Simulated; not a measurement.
Given this structure:

```
Co O
1.0
     5.50021    0.00000    0.00000
     0.00000    6.47666    0.00000
    -0.05670    0.00000    5.51581
Co O
2 8
Direct
  0.67539 0.25000 0.33204
  0.32461 0.75000 0.66796
  0.80829 0.45536 0.23794
  0.19171 0.95536 0.76206
  0.19171 0.54464 0.76206
  0.80829 0.04464 0.23794
  0.67900 0.25000 0.62790
  0.32100 0.75000 0.37210
  0.39658 0.25000 0.24352
  0.60342 0.75000 0.75648
```

Before looking at a picture, describe the arrangement of atoms.

Answer. It has the composition CoO4. It belongs to space group P2_1/m (No. 11) and has a primitive monoclinic lattice. One cell contains 2 Co, 8 O, 10 atoms in all. The polyhedra are CoO4 tetrahedra; they share no atoms with one another. Co bonds to four O in a tetrahedral arrangement at 1.60 to 1.63 Å. Each O has one Co at 1.60 to 1.63 Å. The bonds build separate CoO4 groups.

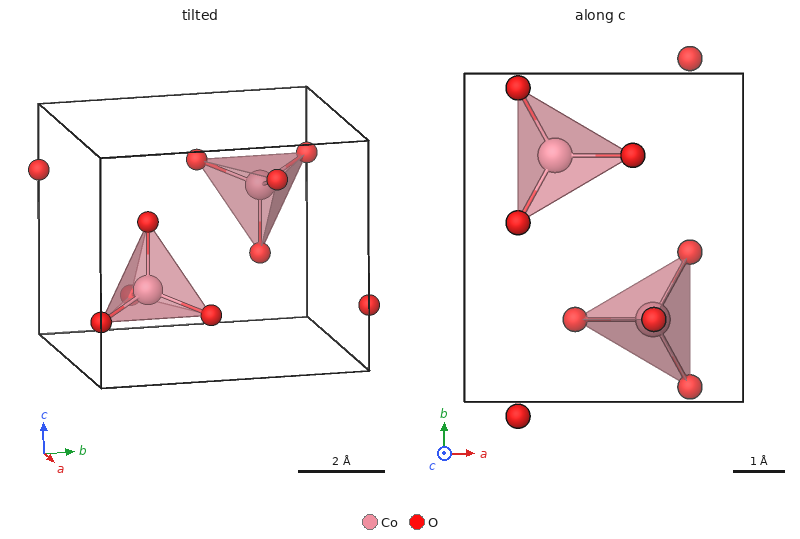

Polyhedral representation of a periodic structure, projected slightly off an axis and along the c axis. One conventional unit cell is framed, with atoms on its boundary repeated. A few atoms beyond the faces are included. Colours: cobalt pink, oxygen red.

Its origin is a structure listed in the Materials Project. Earlier steps of the study, as a rule a relaxation of our own, may have changed the cell and positions, so they can lie some per cent off the listed ones. A calculation with the program used it as input.

At this level of theory the run's own cell isn't at rest (forces up to 0.8 eV/Å), so its distances can differ from those at equilibrium, the more so the softer the solid.

Run time: the PBE+D3(BJ) single point behind this (10 atoms in its input) took 64 s of wall time on 2 threads of Intel Xeon Platinum 8259CL (Skylake/Cascade Lake), with a peak memory of 0.81 GiB. Launch command: `dft run input.yaml --threads 2 --pin off --max-ram 5120MiB --backend cpu --events-out ev --progress --plain --runs-dir out`. The host was shared, so the time is rough. The program was a development build.
